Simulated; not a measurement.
# Si3N4 (I-43d): band gap by G0W0 on PBE, part 2 of 2

Aim: the quasiparticle gap of Si3N4 (I-43d), starting from PBE.

PBE, then G0W0 on it, plane waves, PAW. Known limits of the many-body steps: finite bands, screening cutoff and k mesh; no spin-orbit coupling in G0W0.

So far. Step 2 (Bands along the symmetry lines): Over mesh and path the gap is 4.062 eV, from k = (0.000, 0.333, 0.333) to k = (0.150, -0.150, 0.150). The least direct gap found is 4.243 eV, at k = (0.000, 0.000, 0.200). On the 6×6×6 mesh alone the same run gives 4.074 eV, so that mesh misses an edge of PBE: 4.074 − 4.062 = +0.012 eV.

In doubt: masses and optical values from hybrid runs of this build are listed as unsure (in some of the runs), which bears on the screening that GW takes from such a start.

**3. The quasiparticle correction**

G0W0 replaces the xc potential by a self-energy built once from the orbitals of the start. Levels are corrected in the window of bands that the input names, at points of the mesh.

This step: G0W0 on PBE, plane waves, PAW.

input.yaml reads:

```yaml
crystal:
  lattice:
    - [-3.23735, 3.23735, 3.23735]
    - [3.23735, -3.23735, 3.23735]
    - [3.23735, 3.23735, -3.23735]
  atoms:
    - { symbol: Si, position: [0.25, 0.125, 0.875] }
    - { symbol: Si, position: [0.875, 0.25, 0.125] }
    - { symbol: Si, position: [0.75, 0.375, 0.625] }
    - { symbol: Si, position: [0.625, 0.75, 0.375] }
    - { symbol: Si, position: [0.125, 0.875, 0.25] }
    - { symbol: Si, position: [0.375, 0.625, 0.75] }
    - { symbol: "N", position: [0.5628, 0.5628, 0.5628] }
    - { symbol: "N", position: [0.4372, 0.5, 0.0] }
    - { symbol: "N", position: [0.5, 0.0, 0.9372] }
    - { symbol: "N", position: [0.0, 0.4372, 0.5] }
    - { symbol: "N", position: [0.9372, 0.5, 0.0] }
    - { symbol: "N", position: [0.0628, 0.0628, 0.0628] }
    - { symbol: "N", position: [0.0, 0.9372, 0.5] }
    - { symbol: "N", position: [0.5, 0.0, 0.4372] }
kpoints:
  mp_grid: { grid: [4, 4, 4] }
hamiltonian:
  xc: pbe
scf:
  occupations: { method: fixed }
gw:
  n_empty_bands: 566
  ecut_chi: 150.0
  qp_bands: [v4, c4]
  qp_kpoints: band_edges
  screening: { model: contour_deformation }
```

The run is started by

```
$ dft run input.yaml --threads 3 --pin off --max-ram 64512MiB --backend cuda --events-out ev --progress --plain --runs-dir out --devices 1 --max-vram 24GiB  # rebuilt from the run's record
```

Numbers of over 12 decimals in the logs are rounded to 6 here.

The program printed:

```text
GPUs: using 1 of 1 available (devices: 1).
[...]
GPU FFT provider: cuFFT
GPU libraries: cuBLAS 13.8.1, cuFFT 12.4.0, cuSOLVER 12.3.2
Crystal: 14 atoms, lattice volume = 135.715 Å³
Basis set: ecut = 420 eV, 2659 PW (Γ)
Bands: 46, of which v1, the nominal top of the filled ones, is band 32 counted from 1 (31 counted from 0)
Symmetry: 24 space group operations
[...]
k-points: 8 of 64 (time reversal used)
[...]
GPU buffer pool allocated for 64000 grid points (all kernels)
[...]
SCF iter   1: F=—  HF=-6900.411869 eV  |F-HF|=—  |Δ(HF+E_count)|=         —  Δρ=2.55e-3  dr2=4.33e-3  ethr=1.77e-3  ⟨swp⟩=5.0  Hψ=1546  notcnv=0  defer=84
[...]
SCF iter   6: F=-6900.412682 eV  HF=-6900.412682 eV  |F-HF|=2.61e-9  |Δ(HF+E_count)|=   2.85e-8  Δρ=1.79e-6  dr2=3.37e-9  ethr=4.91e-11  ⟨swp⟩=10.6  Hψ=1960  notcnv=0
SCF 1 converged in 6 iterations: F = -6900.412682 eV  dr2 = 3.37e-9
[...]
NSCF: frozen V_eff on 8 k-points
the band table was solved once the SCF had ended and its energy, with any forces and stress, was formed, with the checks that follow a solve (1495 applications of the Hamiltonian). They found nothing against the state; the energy, forces and stress were not computed again (output.eigenvalues in the input reference)
[...]
G₀W₀ screening: q 1/8
[... further progress lines ...]
SCF converged after 6 iterations
Free energy (F): -6900.412682 eV
[...]
Internal energy: -6900.412682 eV  (E = F + TS)
E sigma→0 (E₀):  -6900.412682 eV
Fermi energy:    9.319223 eV
[...]
--- Band table (eV; the first three rows and the last of 8) ---
  k-point 0: bands = [... 28 lower, 9.1737, 9.1737, 9.1737, 9.2698, 13.9743, 13.9743, 14.0008, 14.0036, ... 10 higher]
  k-point 1: bands = [... 28 lower, 8.4330, 8.7801, 9.2423, 9.2515, 13.5418, 13.6986, 14.4509, 14.8507, ... 10 higher]
  k-point 2: bands = [... 28 lower, 8.0605, 8.0605, 9.3192, 9.3192, 14.3113, 14.3113, 15.2699, 15.2699, ... 10 higher]
  k-point 7: bands = [... 28 lower, 7.4286, 7.4286, 8.1362, 8.1362, 14.7482, 14.7482, 14.7482, 14.7482, ... 10 higher]
--- G₀W₀: contour deformation, 6 samples at zero and on the imaginary axis and 2 off it, 64 q-points, 566 empty bands' worth ---
  eigenvalues of the whole cell's RPA ε∞ on this k-mesh (on a slab, of 1 + 4πα/V) = 4.4350, 4.4350, 4.4350; static W/v taken at q = 0 is 0.225480
  bands read: the sum over 598 bands ends inside a degenerate multiplet in 3 slots, whose members it reads at an even weight; the widest, k=7: bands 597 to 602 (counted from 1) at 2/6 each
  gw.qp_kpoints: band_edges: 8 of 8 stored k-points solved, in 1 pass; an edge of the gap read off the rows below is read off those points alone
    ik  band        ε_KS         Σx   Σc(E_QP)       V_xc       Z   E_QP_lin       E_QP  E_QP is
     0    29      9.1737   -21.7002     3.1861   -17.6385  0.7870     8.2916     8.2981  root
     0    30      9.1737   -21.7002     3.1861   -17.6385  0.7870     8.2916     8.2981  root
     0    31      9.1737   -21.7002     3.1861   -17.6385  0.7870     8.2916     8.2981  root
     0    32      9.2698   -21.7840     3.2696   -17.6235  0.7866     8.3723     8.3789  root
     0    33     13.9743    -6.8365    -4.4267   -11.8935  0.8316    14.6071    14.6045  root
     0    34     13.9743    -6.8365    -4.4267   -11.8935  0.8316    14.6071    14.6045  root
     0    35     14.0008   -11.1161    -4.5060   -16.5096  0.8140    14.8935    14.8883  root
     0    36     14.0036    -8.7910    -4.4319   -14.0050  0.8234    14.7898    14.7858  root
     1    29      8.4330   -21.2945     3.3001   -17.0406  0.7842     7.4708     7.4793  root
     1    30      8.7801   -21.3614     3.2414   -17.1897  0.7869     7.8421     7.8498  root
     1    31      9.2423   -21.7607     3.1921   -17.6979  0.7871     8.3652     8.3715  root
     1    32      9.2515   -21.7912     3.2202   -17.6948  0.7867     8.3688     8.3752  root
     1    33     13.5418    -7.5409    -4.3857   -12.5815  0.8310    14.1995    14.1968  root
     1    34     13.6986    -7.1416    -4.3749   -12.1419  0.8318    14.3263    14.3239  root
     1    35     14.4509    -8.4740    -4.5687   -13.8396  0.8235    15.2521    15.2478  root
     1    36     14.8507    -8.6783    -4.6062   -14.1195  0.8197    15.6907    15.6857  root
     2    29      8.0605   -21.2233     3.3057   -16.9358  0.7857     7.0695     7.0787  root
     2    30      8.0605   -21.2233     3.3057   -16.9358  0.7857     7.0695     7.0787  root
     2    31      9.3192   -21.8790     3.2171   -17.7947  0.7869     8.4458     8.4521  root
     2    32      9.3192   -21.8790     3.2171   -17.7947  0.7869     8.4458     8.4521  root
     2    33     14.3113    -7.3177    -4.4728   -12.4598  0.8270    14.9837    14.9806  root
     2    34     14.3113    -7.3177    -4.4728   -12.4598  0.8270    14.9837    14.9806  root
     2    35     15.2699    -9.0793    -4.7569   -14.7197  0.8168    16.1593    16.1535  root
     2    36     15.2699    -9.0793    -4.7569   -14.7197  0.8168    16.1593    16.1535  root
     3    29      7.8819   -21.1145     3.3594   -16.7521  0.7841     6.8690     6.8789  root
     3    30      8.6297   -21.3124     3.2726   -17.0941  0.7861     7.6760     7.6841  root
     3    31      8.8855   -21.5445     3.2451   -17.3864  0.7864     7.9652     7.9725  root
     3    32      9.3175   -21.8696     3.2149   -17.7875  0.7869     8.4441     8.4504  root
     3    33     14.1414    -7.0734    -4.4658   -12.1868  0.8296    14.7918    14.7890  root
     3    34     14.2440    -7.5223    -4.5080   -12.7206  0.8270    14.9375    14.9342  root
     3    35     15.3561    -8.5457    -4.7519   -14.1636  0.8186    16.2279    16.2222  root
     3    36     15.5943    -8.7214    -4.7679   -14.3645  0.8150    16.4757    16.4695  root
     4    29      8.7854   -21.4606     3.2619   -17.2714  0.7863     7.8506     7.8582  root
     4    30      8.7854   -21.4606     3.2619   -17.2714  0.7863     7.8506     7.8582  root
     4    31      8.7854   -21.4606     3.2619   -17.2714  0.7863     7.8506     7.8582  root
     4    32      8.7854   -21.4606     3.2619   -17.2714  0.7863     7.8506     7.8582  root
     4    33     15.1155    -7.0342    -4.6660   -12.4074  0.8219    15.8266    15.8227  root
     4    34     15.1155    -7.0342    -4.6660   -12.4074  0.8219    15.8266    15.8227  root
     4    35     15.9292    -7.8782    -4.8644   -13.5937  0.8212    16.7860    16.7802  root
     4    36     15.9292    -7.8782    -4.8644   -13.5937  0.8212    16.7860    16.7802  root
[...]
6    33     14.1113    -6.9672    -4.4716   -12.0682  0.8300    14.7433    14.7407  root
     6    34     14.1113    -6.9672    -4.4716   -12.0682  0.8300    14.7433    14.7407  root
     6    35     15.2803    -7.7251    -4.6939   -13.1762  0.8199    16.0418    16.0374  root
     6    36     15.2803    -7.7251    -4.6939   -13.1762  0.8199    16.0418    16.0374  root
     7    29      7.4286   -21.0560     3.5059   -16.5068  0.7804     6.3734     6.3853  root
     7    30      7.4286   -21.0560     3.5059   -16.5068  0.7804     6.3734     6.3853  root
     7    31      8.1362   -21.2054     3.4630   -16.7329  0.7814     7.1164     7.1267  root
     7    32      8.1362   -21.2054     3.4630   -16.7329  0.7814     7.1164     7.1267  root
     7    33     14.7482    -6.8128    -4.6263   -12.0995  0.8274    15.4116    15.4085  root
     7    34     14.7482    -6.8128    -4.6263   -12.0995  0.8274    15.4116    15.4085  root
     7    35     14.7482    -6.8128    -4.6263   -12.0995  0.8274    15.4116    15.4085  root
     7    36     14.7482    -6.8128    -4.6263   -12.0995  0.8274    15.4116    15.4085  root
```

The job ended after 23 s (1 × NVIDIA H100 80GB HBM3 (shared by 3 runs) with 3 threads of AMD EPYC 7R13 (Zen 3), shared host; peak memory 2.3 GiB).

Numbers from this step:

- bands summed: 598
- RPA ε∞ on this mesh (eigenvalues): 4.435, 4.435, 4.435
- plane waves in the screening matrix: 555
- q-points in the mesh: 64
- G0W0 gap over the corrected points: 5.573 eV
- k of the valence top: 0, 0, -0.5
- k of the conduction bottom: 0.25, 0.25, -0.25
- starting gap on the mesh: 4.126 eV
- Z at the valence top: 0.7869
- Z at the conduction bottom: 0.8349
- least direct G0W0 gap over the corrected points: 5.822 eV

Over all 8 irreducible mesh points the G0W0 gap is 5.573 eV, from k = (0.000, 0.000, -0.500) to k = (0.250, 0.250, -0.250). The PBE gap of this run on the mesh is 4.126 eV. The two states that bound the G0W0 gap lie that far apart at the start, so the correction of the gap is 5.573 − 4.126 = +1.447 eV. The start of this run differs from the step before in mesh (6×6×6 and 4×4×4).

Labels follow the order of the start: v1 is the top filled band, c1 the lowest empty one; levels that stay degenerate share a row, the window can cut a multiplet, doubted levels are not marked in this list, bands outside the window were not corrected, and the list may be a part of the corrected levels. The levels before and after the correction (eV, zero at the valence-band top of each column):

```tsv
	conduction bottom	valence top
Kohn-Sham	4.13	0.00
G0W0	5.57	0.00
```

```tsv
	level	occupation	energy (eV)
Kohn-Sham	(0 0 -0.5) v3	2	-1.259
Kohn-Sham	(0 0 -0.5) v2-v1	2	0.000
Kohn-Sham	(0 0 -0.5) c1-c2	0	4.992
Kohn-Sham	(0 0 -0.5) c3	0	5.951
Kohn-Sham	(0.25 0.25 -0.25) v3	2	-0.818
Kohn-Sham	(0.25 0.25 -0.25) v2-v1	2	-0.401
Kohn-Sham	(0.25 0.25 -0.25) c1	0	4.126
Kohn-Sham	(0.25 0.25 -0.25) c2	0	4.367
Kohn-Sham	(0.25 0.25 -0.25) c3	0	5.717
G0W0	(0 0 -0.5) v3	2	-1.373
G0W0	(0 0 -0.5) v2-v1	2	0.000
G0W0	(0 0 -0.5) c1-c2	0	6.529
G0W0	(0 0 -0.5) c3	0	7.701
G0W0	(0.25 0.25 -0.25) v3	2	-0.919
G0W0	(0.25 0.25 -0.25) v2-v1	2	-0.440
G0W0	(0.25 0.25 -0.25) c1	0	5.573
G0W0	(0.25 0.25 -0.25) c2	0	5.893
G0W0	(0.25 0.25 -0.25) c3	0	7.401
```

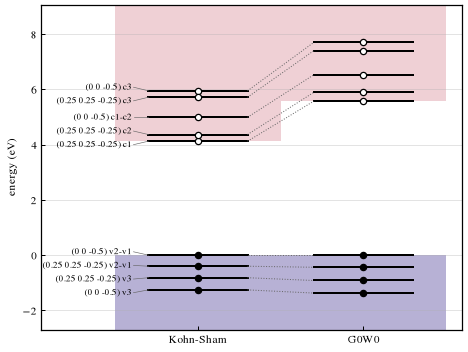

Levels before and after the correction. Shaded: valence and conduction bands. Filled marks are occupied levels, open marks empty ones.

The parts of the quasiparticle energy for the two states that bound the G0W0 gap, in eV on the run's own scale (QP = start + Σx + Σc − Vxc, with Σc at the quasiparticle energy):

```tsv
edge	k	band	start	Σx	Σc	Vxc	Z	QP
valence top	(0.000, 0.000, -0.500)	31	9.319	−21.879	3.217	−17.795	0.787	8.452
conduction bottom	(0.250, 0.250, -0.250)	33	13.445	−6.717	−4.359	−11.656	0.835	14.025
```

**4. Side by side**

Each gap is the least one over the points named; times are wall times on shared hosts, not benchmarks. A G0W0 time includes the run's own self-consistent start. Rows marked * are further runs, not shown as steps, whose inputs differ from the G0W0 step on the same start in the columns given; solver thresholds can differ too.

```tsv
level	mesh	files, cutoff	bands summed, screening	points	gap (eV)	valence top	conduction bottom	least direct gap (eV)	time
PBE	6×6×6	soft_2 PAW, 420 eV	-	mesh and path	4.062	(0.000, 0.333, 0.333)	(0.150, -0.150, 0.150)	4.243	5.7 s
G0W0@PBE*	4×4×4	soft_2 PAW, 420 eV	232, 75 eV	all 8 irreducible mesh points	5.323	(0.000, 0.000, -0.500)	(0.250, 0.250, -0.250)	5.599	6.5 s
G0W0@PBE	4×4×4	soft_2 PAW, 420 eV	598, 150 eV	all 8 irreducible mesh points	5.573	(0.000, 0.000, -0.500)	(0.250, 0.250, -0.250)	5.822	23 s
G0W0@PBE*	4×4×4	soft_2 PAW, 420 eV	598, 150 eV, plasmon pole	all 8 irreducible mesh points	5.522	(0.000, 0.000, -0.500)	(0.250, 0.250, -0.250)	5.776	41 s
```

**5. Summary of results**

```
PBE gap over mesh and path                      : 4.062 eV, from k = (0.000, 0.333, 0.333) to k = (0.150, -0.150, 0.150)
G0W0@PBE gap over all 8 irreducible mesh points : 5.573 eV, from k = (0.000, 0.000, -0.500) to k = (0.250, 0.250, -0.250)
GW settings                                     : 4×4×4 mesh, 566 empty bands, screening to 150 eV
known limits                                    : finite bands, screening cutoff and k mesh; no spin-orbit coupling in G0W0
```

Over all 8 irreducible mesh points the G0W0 gap is 5.573 eV, from k = (0.000, 0.000, -0.500) to k = (0.250, 0.250, -0.250). The PBE gap of this run on the mesh is 4.126 eV. The two states that bound the G0W0 gap lie that far apart at the start, so the correction of the gap is 5.573 − 4.126 = +1.447 eV. The valence state moves by 8.452 − 9.319 = −0.867 eV and the conduction state by 14.025 − 13.445 = +0.580 eV, on the run's own scale; with 232 bands the edge states move by −0.399 and +0.798 eV, so the split between the edges depends on the bands and cutoff. Over mesh and path, PBE puts the valence top at k = (0.000, 0.333, 0.333) and conduction bottom at k = (0.150, -0.150, 0.150), where no G0W0 correction was computed. The G0W0 gap over the whole zone is therefore not known from this run; at its settings it can only be equal to or under the 5.573 eV found, and no correction is carried over from another point. For the start itself the gap is 4.062 eV over mesh and path and 4.126 eV on the mesh of the G0W0 run, in runs that differ in mesh (6×6×6 and 4×4×4). From 232 bands and 75 eV to 598 bands and 150 eV the gap moves by 5.573 − 5.323 = +0.250 eV; bands and screening cutoff rise together, so their parts are not told apart. Two runs can't test a law of convergence, so the limit is not known. With the plasmon pole model in place of the contour deformation model and all else as in the G0W0@PBE row with 598 bands, the gap differs by 5.522 − 5.573 = −0.051 eV. G0W0 on other starts in this series, not shown as steps and not all at these settings: 6.176 eV on HSE06 (4×4×4, soft_2 PAW, 598 bands, 150 eV) and 6.375 eV on PBE0 (4×4×4, soft_2 PAW, 598 bands, 150 eV). The G0W0 runs are scalar-relativistic. No pair of G0W0 runs that differ in the mesh alone is shown (4×4×4 is a supercell whose nearest images lie 22 Å apart), so the error from the mesh is not known here. G0W0 is shown with one set of atomic data (soft_2 PAW), so the error from the files is not known here.

[Paths, hosts, dates, memory and timing lines, banners, echoed tables and standing remarks are left out of the program output.]

[Logs are printed without paths, hosts, clocks, repeated set-up lines and the standing remarks that a program may print on its own settings, such as how far it seeks lower states.]

[Runs of the session that timed out or met a known fault of the program may be left out.]

[Cells called generated may have been cut or substituted from an entry of the Crystallography Open Database or the Materials Project.]

[Hosts, paths, dates, database ids (printed as entryN), source tags and the programs' standing remarks are cut or masked in the printed files.]

[Where an RPA ε∞ is given, it is that of the G0W0 mesh and is not shown converged in it. Names of k-points follow the symmetry that the program found, which can be lower than the space group named. Band edges on a path are those of the sampled points; other points can move an edge, and change direct to indirect where valleys lie close.]

[Hybrid gaps are those of their k-mesh and are not shown converged in it.]
